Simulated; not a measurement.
**A series of single points on Li**

System: Li (P2₁3, 4 atoms in the cell).
Method: Kohn-Sham DFT of a periodic cell, PBE, built-in PAW, no spin polarisation.

The 5 runs differ only in the geometry, by an even scaling of the cell at fixed fractional positions. The structure derives from a Materials Project entry.

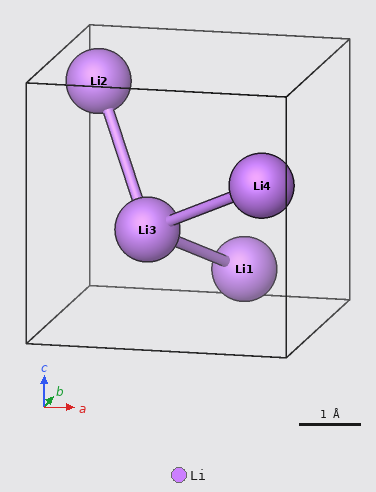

Figure 1. The structure of run 3 (ball-and-stick view of the cell of the calculation, seen slightly off an axis; atoms are numbered from 1 in the order of the input).

### Input of run 3
```yaml
crystal:
  lattice:
    - [4.4544403333, 0.0, 0.0]
    - [0.0, 4.4544403333, 0.0]
    - [0.0, 0.0, 4.4544403333]
  atoms:
    - { symbol: Li, position: [0.625432, 0.874568, 0.125432] }
    - { symbol: Li, position: [0.125432, 0.625432, 0.874568] }
    - { symbol: Li, position: [0.374568, 0.374568, 0.374568] }
    - { symbol: Li, position: [0.874568, 0.125432, 0.625432] }
hamiltonian:
  xc: pbe
  pseudopotentials: { kind: paw }
kpoints:
  mp_grid: { grid: [6, 6, 6] }
scf:
  occupations: { method: fermi_dirac, width: 0.05 }
output:
  forces: true
  stress: true
  eigenvalues: true
```

Command:
```bash
dft run input.yaml --threads 2 --pin off --max-ram 5120MiB --backend cpu --events-out ev --progress --plain --runs-dir out
```

Run 4 differs from it as follows:
```diff
-    - [4.4544403333, 0.0, 0.0]
-    - [0.0, 4.4544403333, 0.0]
-    - [0.0, 0.0, 4.4544403333]
+    - [4.4839407979, 0.0, 0.0]
+    - [0.0, 4.4839407979, 0.0]
+    - [0.0, 0.0, 4.4839407979]
```

### Results, with one run withheld

```csv
run,volume per atom (Å³),"free energy per atom, from the lowest run given (meV)",pressure (GPa)
1,20.771,3.44,0.77
2,21.654,0.54,0.30
3,22.096,0.00,0.09
4,22.538,?,?
5,22.980,0.52,−0.27
```

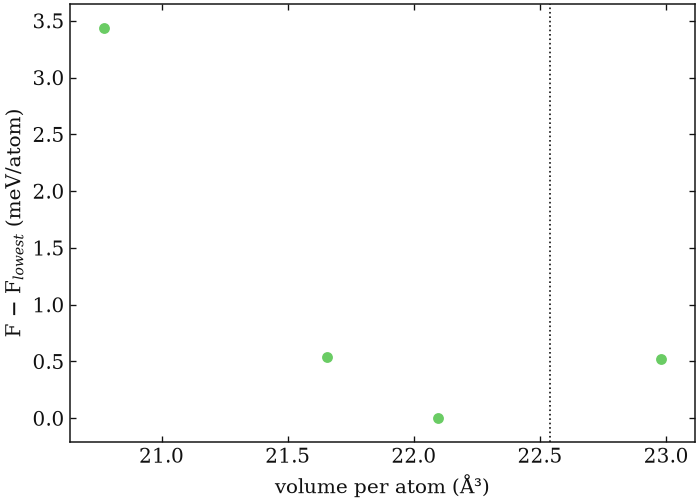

Figure 2. Free energy per atom of the runs given; the dotted line marks run 4.

What should run 4 give?

A quadratic polynomial in V^(−2/3) (the Birch–Murnaghan form), fitted to the 4 runs given, misses them by at most 0.01 meV per atom. With x = V^(−2/3) − 0.12794 Å⁻², it reads F = 0.22734 + 322.27 x + 92683 x² (meV per atom). At run 4 it gives 0.02 meV per atom, and the run itself gives 0.01. The slope of the fit gives a pressure −dF/dV of −0.10 GPa there, and the run prints −0.10 GPa. The fit has its minimum at 22.305 Å³ per atom, where V d²F/dV² gives 9.43 GPa. Cell shape and fractional positions are held, so this is the stiffness under even scaling; the relaxed bulk modulus wasn't computed.

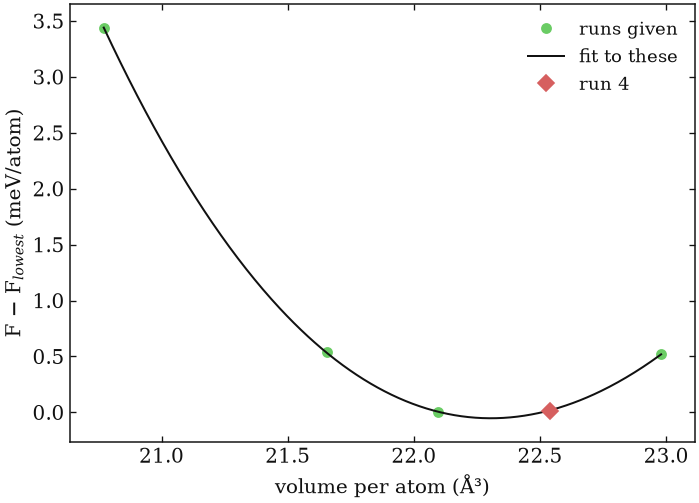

Figure 3. The fit and the withheld run.

### Output, shortened to warnings, some set-up lines, iterations and results (run 4)
```
Basis set: ecut = 420 eV, 1791 PW (Γ), exchange–correlation on 60×60×60 points (8 copies of the dense FFT grid, shifted against one another)
Symmetry: 12 space group operations
k-points: 24 of 216 (time reversal used)
Initial density: superposition of atomic densities (neutral atoms: chi_scale 0, normalization atom), corrected by the library's trained network
[...]
SCF iter   1: F=—  HF=-817.726194 eV  |F-HF|=—  |Δ(HF+E_count)|=         —  Δρ=1.12e-3  dr2=1.82e-3  ethr=1.77e-3  ⟨swp⟩=4.3  Hψ=1327  notcnv=0
SCF iter   2: F=—  HF=-817.726066 eV  |F-HF|=—  |Δ(HF+E_count)|=   1.28e-4  Δρ=7.68e-4  dr2=9.34e-4  ethr=1.52e-5  ⟨swp⟩=1.0  Hψ=432  notcnv=0
SCF iter   3: F=—  HF=-817.726162 eV  |F-HF|=—  |Δ(HF+E_count)|=   9.63e-5  Δρ=1.19e-4  dr2=2.61e-5  ethr=7.78e-6  ⟨swp⟩=1.0  Hψ=240  notcnv=0
SCF iter   4: F=—  HF=-817.726148 eV  |F-HF|=—  |Δ(HF+E_count)|=   1.36e-5  Δρ=6.88e-6  dr2=5.54e-8  ethr=2.18e-7  ⟨swp⟩=1.0  Hψ=240  notcnv=0
SCF iter   5: F=-817.726148 eV  HF=-817.726148 eV  |F-HF|=6.35e-10  |Δ(HF+E_count)|=   3.32e-8  Δρ=8.02e-7  dr2=2.59e-10  ethr=4.61e-10  ⟨swp⟩=2.0  Hψ=292  notcnv=0
SCF iter   6: F=-817.726148 eV  HF=-817.726148 eV  |F-HF|=1.48e-12  |Δ(HF+E_count)|=  7.52e-10  Δρ=4.91e-8  dr2=1.35e-12  ethr=2.16e-12  ⟨swp⟩=1.0  Hψ=730  notcnv=0
SCF 1 converged in 6 iterations: F = -817.726148 eV  dr2 = 1.35e-12
SCF converged after 6 iterations
Free energy (F): -817.726148 eV
Harris-Foulkes:  -817.726148 eV  (|F-HF|=1.48e-12)
Internal energy: -817.713298 eV  (E = F + TS)
E sigma→0 (E₀):  -817.719723 eV
Entropy (-TS):   -0.012850 eV (-3.212 meV/atom)
Fermi energy:    0.860933 eV
--- Per-component energies (eV) ---
  E_band       = -373.390783
  E_kinetic    = 83.933583
  E_local      = -555.120700  (includes V_loc(G=0)·N_el)
  E_nonlocal   = -133.005143
  E_hartree    = 166.174365
  E_xc         = -39.628437
  E_vxc        = -50.995044  (∫ρ·V_xc dr)
  E_paw        = -84.030650  (= ΣΔE_a)
  E_vpaw       = -50.552242  (= ΣTr[D̂ρ^β])
  E_aug_tail   = 0.000038  (compensation charges beyond the density's cutoff)
  E_ewald      = -256.036354
  E_smearing   = -0.012850  (= −TS)
  E_closure    = -0.000000  (closes the sum)
  Σ components = -817.726148   (vs F -817.726148, Δ=0.00e0)
--- Forces (eV/Å), atoms counted from 1 ---
  atom   1  Li     0.00266770    -0.00266770     0.00266770
  atom   2  Li     0.00266770     0.00266770    -0.00266770
  atom   3  Li    -0.00266770    -0.00266770    -0.00266770
  atom   4  Li    -0.00266770     0.00266770     0.00266770
  max |Σ_I F_I| component: 2.26e-17 eV/Å
--- Stress (GPa, compression-positive) ---
       -0.097275       0.000000       0.000000
        0.000000      -0.097275       0.000000
        0.000000      -0.000000      -0.097275
  P = ⅓ Tr σ = -0.0973 GPa (-0.973 kbar)
```

Timing: 5 timed runs behind this (PBE single point; inputs of 4 atoms) took 0.87 to 0.95 s of wall time each (median 0.88 s), on 2 threads of Arm Neoverse V2. The hosts were shared with other jobs. The program was a development build.
